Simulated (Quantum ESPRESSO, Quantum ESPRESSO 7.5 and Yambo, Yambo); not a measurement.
**TlBr (Pm-3m): G0W0 with Yambo, start to end**

How does a plane-wave GW calculation on TlBr (Pm-3m) run from the first input to the gap?

Main program and level: Quantum ESPRESSO 7.5 and Yambo 5.3.0; PBE and many-body steps on it, plane waves.

## Step 1: Starting point

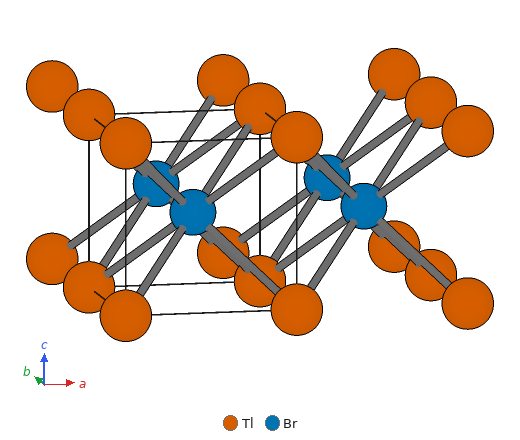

The cell as given, slightly off an axis (thallium orange, bromine blue). 2×2×1 cells are drawn. Some periodic images of atoms are drawn too.

The cell and positions come from the Crystallography Open Database and are kept as given unless a step says otherwise. Spin-orbit coupling is left out unless a step names it.

## Step 2: Ground state

This step: Quantum ESPRESSO 7.5; DFT, PBE, plane waves, norm-conserving pseudopotentials.

The ground-state density comes first.

File pw.in:

```
&control
  calculation = 'scf'
  prefix = 'x'
  outdir = 'o'
  pseudo_dir = 'pseudo'
/
&system
  ibrav = 0
  nat = 2
  ntyp = 2
  ecutwfc = 76.0
  nbnd = 24
  force_symmorphic = .true.
/
&electrons
  conv_thr = 1e-10
  electron_maxstep = 80
  mixing_beta = 0.5
/
ATOMIC_SPECIES
  Tl 204.38 Tl.upf
  Br 79.904 Br.upf
CELL_PARAMETERS angstrom
  3.9800000000 0.0000000000 0.0000000000
  0.0000000000 3.9800000000 0.0000000000
  0.0000000000 0.0000000000 3.9800000000
ATOMIC_POSITIONS crystal
  Tl 0.0000000000 0.0000000000 0.0000000000
  Br 0.5000000000 0.5000000000 0.5000000000
K_POINTS automatic
  6 6 6 0 0 0
```

The run is started by

```console
> OMP_NUM_THREADS=1 mpirun -n 8 pw.x -nk 8 -in pw.in > pw.out
```

Output:

```text
Program PWSCF v.7.5 starts

     This program is part of the open-source Quantum ESPRESSO suite
     for quantum simulation of materials; please cite
         "P. Giannozzi et al., J. Phys.:Condens. Matter 21 395502 (2009);
         "P. Giannozzi et al., J. Phys.:Condens. Matter 29 465901 (2017);
         "P. Giannozzi et al., J. Chem. Phys. 152 154105 (2020);
     in publications or presentations arising from this work. More details at
     Message from routine setup:
     using ibrav=0 with symmetry is DISCOURAGED, use correct ibrav instead

     G-vector sticks info

     bravais-lattice index     =            0
     lattice parameter (alat)  =       7.5211  a.u.
     unit-cell volume          =     425.4473 (a.u.)^3
     number of atoms/cell      =            2
     number of atomic types    =            2
     number of electrons       =        38.00
     number of Kohn-Sham states=           24
     kinetic-energy cutoff     =      76.0000  Ry
     charge density cutoff     =     304.0000  Ry
     scf convergence threshold =      1.0E-10
     mixing beta               =       0.5000
     number of iterations used =            8  plain     mixing
     Exchange-correlation= PBE
                           (   1   4   3   4   0   0   0)

     celldm(1)=   7.521110  celldm(2)=   0.000000  celldm(3)=   0.000000
     celldm(4)=   0.000000  celldm(5)=   0.000000  celldm(6)=   0.000000

     crystal axes: (cart. coord. in units of alat)
               a(1) = (   1.000000   0.000000   0.000000 )
               a(2) = (   0.000000   1.000000   0.000000 )
               a(3) = (   0.000000   0.000000   1.000000 )

     reciprocal axes: (cart. coord. in units 2 pi/alat)
               b(1) = (  1.000000  0.000000  0.000000 )
               b(2) = (  0.000000  1.000000  0.000000 )
               b(3) = (  0.000000  0.000000  1.000000 )
     Pseudo is Norm-conserving + core correction, Zval = 21.0
     Generated using ONCVPSP code by D. R. Hamann
     Using radial grid of 2026 points,  7 beta functions with:
     Pseudo is Norm-conserving + core correction, Zval = 17.0
     Generated using ONCVPSP code by D. R. Hamann
     Using radial grid of 1098 points,  6 beta functions with:
     Tl               21.00   204.38000     Tl( 1.00)
     Br               17.00    79.90400     Br( 1.00)

     48 Sym. Ops., with inversion, found

   Cartesian axes

     site n.     atom                  positions (alat units)
         1        Tl     tau(   1) = (   0.0000000   0.0000000   0.0000000  )
         2        Br     tau(   2) = (   0.5000000   0.5000000   0.5000000  )

     number of k points=    20
                       cart. coord. in units 2pi/alat
        k(    1) = (   0.0000000   0.0000000   0.0000000), wk =   0.0092593
        k(    2) = (   0.0000000   0.0000000   0.1666667), wk =   0.0555556
        k(    3) = (   0.0000000   0.0000000   0.3333333), wk =   0.0555556
        k(    4) = (   0.0000000   0.0000000  -0.5000000), wk =   0.0277778
        k(    5) = (   0.0000000   0.1666667   0.1666667), wk =   0.1111111
        k(    6) = (   0.0000000   0.1666667   0.3333333), wk =   0.2222222
        k(    7) = (   0.0000000   0.1666667  -0.5000000), wk =   0.1111111
        k(    8) = (   0.0000000   0.3333333   0.3333333), wk =   0.1111111
        k(    9) = (   0.0000000   0.3333333  -0.5000000), wk =   0.1111111
        k(   10) = (   0.0000000  -0.5000000  -0.5000000), wk =   0.0277778
     [... 8 further rows ...]
        k(   19) = (   0.3333333  -0.5000000  -0.5000000), wk =   0.0555556
        k(   20) = (  -0.5000000  -0.5000000  -0.5000000), wk =   0.0092593

     Dense  grid:    38089 G-vectors     FFT dimensions: (  45,  45,  45)

     Initial potential from superposition of free atoms

     starting charge      37.9950, renormalised to      38.0000
     Starting wfcs are   22 randomized atomic wfcs +    2 random wfcs

     per-process dynamical memory:    29.6 Mb

     Self-consistent Calculation

     iteration #  1     ecut=    76.00 Ry     beta= 0.50

     Threshold (ethr) on eigenvalues was too large:
     Diagonalizing with lowered threshold

     total energy              =    -652.97522500 Ry
     estimated scf accuracy    <       0.05541434 Ry

     iteration #  2     ecut=    76.00 Ry     beta= 0.50

     total energy              =    -652.98900771 Ry
     estimated scf accuracy    <       0.00389954 Ry

     iteration #  3     ecut=    76.00 Ry     beta= 0.50

     total energy              =    -652.98954197 Ry
     estimated scf accuracy    <       0.00048562 Ry

     iteration #  4     ecut=    76.00 Ry     beta= 0.50

     total energy              =    -652.98960030 Ry
     estimated scf accuracy    <       0.00001835 Ry

     iteration #  5     ecut=    76.00 Ry     beta= 0.50

     total energy              =    -652.98960397 Ry
     estimated scf accuracy    <       0.00000597 Ry

     iteration #  6     ecut=    76.00 Ry     beta= 0.50

     total energy              =    -652.98960468 Ry
     estimated scf accuracy    <       0.00000275 Ry

     iteration #  7     ecut=    76.00 Ry     beta= 0.50

     total energy              =    -652.98960528 Ry
     estimated scf accuracy    <       0.00000017 Ry

     iteration #  8     ecut=    76.00 Ry     beta= 0.50

     total energy              =    -652.98960531 Ry
     estimated scf accuracy    <          4.3E-10 Ry

     iteration #  9     ecut=    76.00 Ry     beta= 0.50

     End of self-consistent calculation

          k = 0.0000 0.0000 0.0000 (  4729 PWs)   bands (ev):

  -117.9295 -63.0348 -63.0348 -63.0348 -51.9405 -51.9405 -51.9405 -51.9401
   -51.9401  -6.2062  -2.5774  -2.5774  -2.4015  -2.4015  -2.4015   2.8811
     6.2296   6.2296   6.2296  14.5495  14.5495  14.7602  14.7602  14.7602

          k = 0.0000 0.0000 0.1667 (  4773 PWs)   bands (ev):

  -117.9295 -63.0349 -63.0348 -63.0348 -51.9405 -51.9405 -51.9405 -51.9401
   -51.9401  -6.1500  -2.5748  -2.5445  -2.4167  -2.4167  -2.4002   2.6523
     6.3442   6.3442   6.3873  12.7392  14.3884  14.3884  14.7214  16.0518

          k = 0.0000 0.0000 0.3333 (  4769 PWs)   bands (ev):

  -117.9295 -63.0351 -63.0348 -63.0348 -51.9405 -51.9405 -51.9405 -51.9401
   -51.9401  -6.0320  -2.5697  -2.4810  -2.4467  -2.4467  -2.3974   2.2095
     6.5925   6.5925   6.9390  10.5793  13.6595  13.6595  15.1843  18.3902

          k = 0.0000 0.0000-0.5000 (  4748 PWs)   bands (ev):

     [... further k-points ...]

     highest occupied, lowest unoccupied level (ev):     7.5293    9.3938

!    total energy              =    -652.98960531 Ry
     estimated scf accuracy    <          5.9E-11 Ry

     The total energy is the sum of the following terms:
     one-electron contribution =    -372.40857501 Ry
     hartree contribution      =     184.27711730 Ry
     xc contribution           =    -113.33962825 Ry
     ewald contribution        =    -351.51851935 Ry

     convergence has been achieved in   9 iterations

     XML data file, charge density, pseudopotentials, collected wavefunctions

=------------------------------------------------------------------------------=
   JOB DONE.
=------------------------------------------------------------------------------=
```

Run time: 5.8 s. Hardware: 8 MPI ranks of Arm Neoverse V2, shared host; peak memory 0.56 GiB; 45 s of CPU time.

This step gave:

* total energy: -8884.3762 eV
* gap: 1.865 eV
* k of the valence top: 0, 0, -0.5
* k of the conduction bottom: 0, 0, -0.5
* least direct gap: 1.865 eV

The gap is direct, at (0.000, 0.000, -0.500).

## Step 3: Bands along the symmetry lines

The cheap functional maps the bands first; the places of the edges decide which points the dearer methods must see.

File pw.in:

```
&control
  calculation = 'bands'
  prefix = 'x'
  outdir = 'o'
  pseudo_dir = 'pseudo'
/
&system
  ibrav = 0
  nat = 2
  ntyp = 2
  ecutwfc = 76.0
  nbnd = 25
  force_symmorphic = .true.
/
&electrons
  conv_thr = 1e-9
  electron_maxstep = 80
  diago_full_acc = .true.
  diago_thr_init = 5e-6
/
ATOMIC_SPECIES
  Tl 204.38 Tl.upf
  Br 79.904 Br.upf
CELL_PARAMETERS angstrom
  3.9800000000 0.0000000000 0.0000000000
  0.0000000000 3.9800000000 0.0000000000
  0.0000000000 0.0000000000 3.9800000000
ATOMIC_POSITIONS crystal
  Tl 0.0000000000 0.0000000000 0.0000000000
  Br 0.5000000000 0.5000000000 0.5000000000
K_POINTS crystal
  50
  0.00000000 0.00000000 0.00000000 1
  0.00000000 0.06250000 0.00000000 1
  0.00000000 0.12500000 0.00000000 1
  0.00000000 0.18750000 0.00000000 1
  0.00000000 0.25000000 0.00000000 1
  0.00000000 0.31250000 0.00000000 1
  0.00000000 0.37500000 0.00000000 1
  0.00000000 0.43750000 0.00000000 1
  0.00000000 0.50000000 0.00000000 1
  0.06250000 0.50000000 0.00000000 1
  0.12500000 0.50000000 0.00000000 1
  0.18750000 0.50000000 0.00000000 1
  0.25000000 0.50000000 0.00000000 1
  0.31250000 0.50000000 0.00000000 1
  0.37500000 0.50000000 0.00000000 1
  0.43750000 0.50000000 0.00000000 1
  0.50000000 0.50000000 0.00000000 1
  0.43750000 0.43750000 0.00000000 1
  0.37500000 0.37500000 0.00000000 1
  0.31250000 0.31250000 0.00000000 1
  0.25000000 0.25000000 0.00000000 1
  0.18750000 0.18750000 0.00000000 1
  0.12500000 0.12500000 0.00000000 1
  0.06250000 0.06250000 0.00000000 1
  0.00000000 0.00000000 0.00000000 1
  0.06250000 0.06250000 0.06250000 1
  0.12500000 0.12500000 0.12500000 1
  0.18750000 0.18750000 0.18750000 1
  0.25000000 0.25000000 0.25000000 1
  0.31250000 0.31250000 0.31250000 1
  0.37500000 0.37500000 0.37500000 1
  0.43750000 0.43750000 0.43750000 1
  0.50000000 0.50000000 0.50000000 1
  0.43750000 0.50000000 0.43750000 1
  0.37500000 0.50000000 0.37500000 1
  0.31250000 0.50000000 0.31250000 1
  0.25000000 0.50000000 0.25000000 1
  0.18750000 0.50000000 0.18750000 1
  0.12500000 0.50000000 0.12500000 1
  0.06250000 0.50000000 0.06250000 1
  0.00000000 0.50000000 0.00000000 1
  0.50000000 0.50000000 0.50000000 1
  0.50000000 0.50000000 0.43750000 1
  0.50000000 0.50000000 0.37500000 1
  0.50000000 0.50000000 0.31250000 1
  0.50000000 0.50000000 0.25000000 1
  0.50000000 0.50000000 0.18750000 1
  0.50000000 0.50000000 0.12500000 1
  0.50000000 0.50000000 0.06250000 1
  0.50000000 0.50000000 0.00000000 1
```

Output:

```text
[banner, memory and clock lines left out]
Program PWSCF v.7.5 starts

     Atomic positions and unit cell read from directory:
     o/x.save/

     Message from routine setup:
     using ibrav=0 with symmetry is DISCOURAGED, use correct ibrav instead

     G-vector sticks info

     bravais-lattice index     =            0
     lattice parameter (alat)  =       7.5211  a.u.
     unit-cell volume          =     425.4473 (a.u.)^3
     number of atoms/cell      =            2
     number of atomic types    =            2
     number of electrons       =        38.00
     number of Kohn-Sham states=           25
     kinetic-energy cutoff     =      76.0000  Ry
     charge density cutoff     =     304.0000  Ry
     Exchange-correlation= PBE
                           (   1   4   3   4   0   0   0)

     celldm(1)=   7.521110  celldm(2)=   0.000000  celldm(3)=   0.000000
     celldm(4)=   0.000000  celldm(5)=   0.000000  celldm(6)=   0.000000

     crystal axes: (cart. coord. in units of alat)
               a(1) = (   1.000000   0.000000   0.000000 )
               a(2) = (   0.000000   1.000000   0.000000 )
               a(3) = (   0.000000   0.000000   1.000000 )

     reciprocal axes: (cart. coord. in units 2 pi/alat)
               b(1) = (  1.000000  0.000000  0.000000 )
               b(2) = (  0.000000  1.000000  0.000000 )
               b(3) = (  0.000000  0.000000  1.000000 )
     Pseudo is Norm-conserving + core correction, Zval = 21.0
     Generated using ONCVPSP code by D. R. Hamann
     Using radial grid of 2026 points,  7 beta functions with:
     Pseudo is Norm-conserving + core correction, Zval = 17.0
     Generated using ONCVPSP code by D. R. Hamann
     Using radial grid of 1098 points,  6 beta functions with:
     Tl               21.00   204.38000     Tl( 1.00)
     Br               17.00    79.90400     Br( 1.00)

     48 Sym. Ops., with inversion, found

   Cartesian axes

     site n.     atom                  positions (alat units)
         1        Tl     tau(   1) = (   0.0000000   0.0000000   0.0000000  )
         2        Br     tau(   2) = (   0.5000000   0.5000000   0.5000000  )

     number of k points=    50
                       cart. coord. in units 2pi/alat
        k(    1) = (   0.0000000   0.0000000   0.0000000), wk =   0.0400000
        k(    2) = (   0.0000000   0.0625000   0.0000000), wk =   0.0400000
        k(    3) = (   0.0000000   0.1250000   0.0000000), wk =   0.0400000
[...]
[... 38 further rows ...]
        k(   49) = (   0.5000000   0.5000000   0.0625000), wk =   0.0400000
        k(   50) = (   0.5000000   0.5000000   0.0000000), wk =   0.0400000

     Dense  grid:    38089 G-vectors     FFT dimensions: (  45,  45,  45)

     The potential is recalculated from file :
     o/x.save/charge-density

     Starting wfcs are   22 randomized atomic wfcs +    3 random wfcs

     Band Structure Calculation

     End of band structure calculation

          k = 0.0000 0.0000 0.0000 (  4729 PWs)   bands (ev):

  -117.9295 -63.0349 -63.0349 -63.0349 -51.9404 -51.9404 -51.9404 -51.9401
   -51.9401  -6.2062  -2.5775  -2.5775  -2.4015  -2.4015  -2.4015   2.8811
     6.2297   6.2297   6.2297  14.5495  14.5495  14.7602  14.7602  14.7602
    18.6878

          k = 0.0000 0.0625 0.0000 (  4773 PWs)   bands (ev):

[...]
18.9479

          k = 0.0000 0.1250 0.0000 (  4793 PWs)   bands (ev):

[...]
19.5717

[...]
k = 0.5000 0.5000 0.0625 (  4748 PWs)   bands (ev):

[...]
18.1731

          k = 0.5000 0.5000 0.0000 (  4780 PWs)   bands (ev):

[...]
-51.9400  -5.8570  -2.5048  -2.4448  -2.4448  -2.4054  -2.3498   3.7820
     4.6048   4.6048   6.8125  12.4037  12.4037  14.9207  15.2301  17.8770
    18.0509

     XML data file, pseudopotentials, collected wavefunctions
```

Elapsed: 3.5 s, on 8 MPI ranks; peak memory 0.47 GiB; 27 s of CPU time.

Numbers from this step:

```yaml
gap: 1.864 eV
k_of_the_valence_top: 0, 0.5, 0
k_of_the_conduction_bottom: 0, 0.5, 0
least_direct_gap: 1.864 eV
```

The gap is 1.864 eV, as in the run before at this level.

The electronic bands at the labelled points (eV, zero at the top of the highest filled band):

| point | band 16 | band 17 | band 18 | band 19 | band 20 | band 21 | band 22 | band 23 |
| --- | --- | --- | --- | --- | --- | --- | --- | --- |
| Γ | -4.65 | -1.30 | -1.30 | -1.30 | 7.02 | 7.02 | 7.23 | 7.23 |
| X | -5.53 | -0.80 | -0.80 | 0.00 | 1.86 | 5.77 | 5.77 | 8.02 |
| M | -3.75 | -2.92 | -2.92 | -0.72 | 4.87 | 4.87 | 7.39 | 7.70 |
| Γ | -4.65 | -1.30 | -1.30 | -1.30 | 7.02 | 7.02 | 7.23 | 7.23 |
| R | -2.75 | -1.92 | -1.92 | -1.92 | 2.15 | 2.15 | 2.15 | 12.81 |
| X | -5.53 | -0.80 | -0.80 | 0.00 | 1.86 | 5.77 | 5.77 | 8.02 |
| jump to R | -2.75 | -1.92 | -1.92 | -1.92 | 2.15 | 2.15 | 2.15 | 12.81 |
| M | -3.75 | -2.92 | -2.92 | -0.72 | 4.87 | 4.87 | 7.39 | 7.70 |

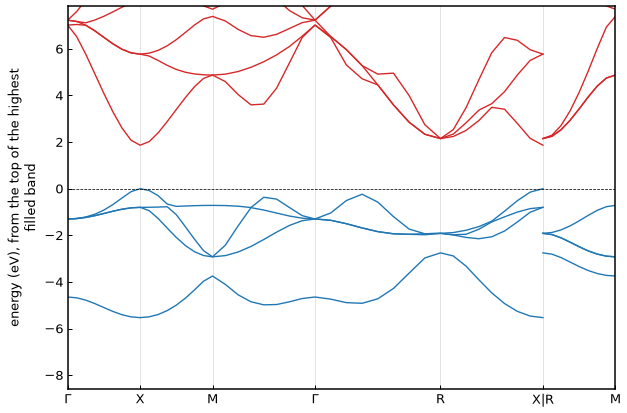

Electronic bands along the path; lines of filled and empty bands in two colours.

## Step 4: Empty states on the mesh, 4×4×4 mesh, 423 bands

The sums over transitions need many empty states on a uniform mesh; this step solves for them.

File pw.in:

```
&control
  calculation = 'nscf'
  prefix = 'x'
  outdir = 'o'
  pseudo_dir = 'pseudo'
/
&system
  ibrav = 0
  nat = 2
  ntyp = 2
  ecutwfc = 76.0
  nbnd = 423
  force_symmorphic = .true.
/
&electrons
  conv_thr = 1e-9
  electron_maxstep = 80
  diago_full_acc = .true.
  diago_thr_init = 5e-6
/
ATOMIC_SPECIES
  Tl 204.38 Tl.upf
  Br 79.904 Br.upf
CELL_PARAMETERS angstrom
  3.9800000000 0.0000000000 0.0000000000
  0.0000000000 3.9800000000 0.0000000000
  0.0000000000 0.0000000000 3.9800000000
ATOMIC_POSITIONS crystal
  Tl 0.0000000000 0.0000000000 0.0000000000
  Br 0.5000000000 0.5000000000 0.5000000000
K_POINTS automatic
  4 4 4 0 0 0
```

The run is started by

```console
> OMP_NUM_THREADS=1 mpirun -n 8 pw.x -nk 4 -in pw.in > pw.out
```

Output:

```text
[banner, memory and clock lines left out]
Program PWSCF v.7.5 starts

     Atomic positions and unit cell read from directory:
     o/x.save/

     Message from routine setup:
     using ibrav=0 with symmetry is DISCOURAGED, use correct ibrav instead

     bravais-lattice index     =            0
     lattice parameter (alat)  =       7.5211  a.u.
     unit-cell volume          =     425.4473 (a.u.)^3
     number of atoms/cell      =            2
     number of atomic types    =            2
     number of electrons       =        38.00
     number of Kohn-Sham states=          423
     kinetic-energy cutoff     =      76.0000  Ry
     charge density cutoff     =     304.0000  Ry
     Exchange-correlation= PBE
                           (   1   4   3   4   0   0   0)

     celldm(1)=   7.521110  celldm(2)=   0.000000  celldm(3)=   0.000000
     celldm(4)=   0.000000  celldm(5)=   0.000000  celldm(6)=   0.000000

     crystal axes: (cart. coord. in units of alat)
               a(1) = (   1.000000   0.000000   0.000000 )
               a(2) = (   0.000000   1.000000   0.000000 )
               a(3) = (   0.000000   0.000000   1.000000 )

     reciprocal axes: (cart. coord. in units 2 pi/alat)
               b(1) = (  1.000000  0.000000  0.000000 )
               b(2) = (  0.000000  1.000000  0.000000 )
               b(3) = (  0.000000  0.000000  1.000000 )
     Pseudo is Norm-conserving + core correction, Zval = 21.0
     Generated using ONCVPSP code by D. R. Hamann
     Using radial grid of 2026 points,  7 beta functions with:
     Pseudo is Norm-conserving + core correction, Zval = 17.0
     Generated using ONCVPSP code by D. R. Hamann
     Using radial grid of 1098 points,  6 beta functions with:
     Tl               21.00   204.38000     Tl( 1.00)
     Br               17.00    79.90400     Br( 1.00)

     48 Sym. Ops., with inversion, found

   Cartesian axes

     site n.     atom                  positions (alat units)
         1        Tl     tau(   1) = (   0.0000000   0.0000000   0.0000000  )
         2        Br     tau(   2) = (   0.5000000   0.5000000   0.5000000  )

     number of k points=    10
                       cart. coord. in units 2pi/alat
        k(    1) = (   0.0000000   0.0000000   0.0000000), wk =   0.0312500
        k(    2) = (   0.0000000   0.0000000   0.2500000), wk =   0.1875000
        k(    3) = (   0.0000000   0.0000000  -0.5000000), wk =   0.0937500
[...]
k(    9) = (   0.2500000  -0.5000000  -0.5000000), wk =   0.1875000
        k(   10) = (  -0.5000000  -0.5000000  -0.5000000), wk =   0.0312500

     Dense  grid:    38089 G-vectors     FFT dimensions: (  45,  45,  45)

     The potential is recalculated from file :
     o/x.save/charge-density

     Starting wfcs are   22 randomized atomic wfcs +  401 random wfcs

     Band Structure Calculation

     End of band structure calculation

          k = 0.0000 0.0000 0.0000 (  4729 PWs)   bands (ev):

  -117.9295 -63.0349 -63.0349 -63.0349 -51.9404 -51.9404 -51.9404 -51.9401
   -51.9401  -6.2062  -2.5775  -2.5775  -2.4015  -2.4015  -2.4015   2.8811
     6.2297   6.2297   6.2297  14.5495  14.5495  14.7602  14.7602  14.7602
[...]
[... 41 further rows ...]
[...]
194.4495 194.4495 196.2105 198.4047 198.4047 198.5063 198.5063

          k = 0.0000 0.0000 0.2500 (  4757 PWs)   bands (ev):

[...]
[... 41 further rows ...]
[...]
195.1776 195.1943 195.7595 195.7595 196.1369 196.2279 196.5776

          k = 0.0000 0.0000-0.5000 (  4748 PWs)   bands (ev):

[...]
55.0355  55.1571  55.4642  56.1786  57.0943  57.7847  57.7847  59.0176
     [... 41 further rows ...]
   193.3778 193.5840 194.0394 194.0394 194.0835 194.0835 195.1928 198.3277
   198.3277 198.4755 198.4755 198.5277 198.8349 198.9531 200.5303

          k = 0.0000 0.2500 0.2500 (  4741 PWs)   bands (ev):

     [... further k-points ...]

     highest occupied, lowest unoccupied level (ev):     7.5293    9.3938

     XML data file, pseudopotentials, collected wavefunctions
```

Run time: 58 s. Hardware: 8 MPI ranks; peak memory 1.2 GiB.

Numbers from this step:

| Item | Value |
| --- | --- |
| gap | 1.864 eV |
| k of the valence top | 0, 0, -0.5 |
| k of the conduction bottom | 0, 0, -0.5 |
| least direct gap | 1.864 eV |
| k points computed | 10 |
| lowest point of the top converged band, above the valence top | 189.0483 eV |

On this mesh the gap is 1.864 eV.

[end of part 1 of 2]

[Paths, hosts, dates, memory and timing lines, banners, echoed tables and standing remarks are left out of the program output.]

[Logs are printed without paths, hosts, clocks, repeated set-up lines and the standing remarks that a program may print on its own settings, such as how far it seeks lower states.]

[Runs of the session that timed out or met a known fault of the program may be left out.]

[Hosts, paths, dates, database ids (printed as entryN), source tags and the programs' standing remarks are cut or masked in the printed files.]
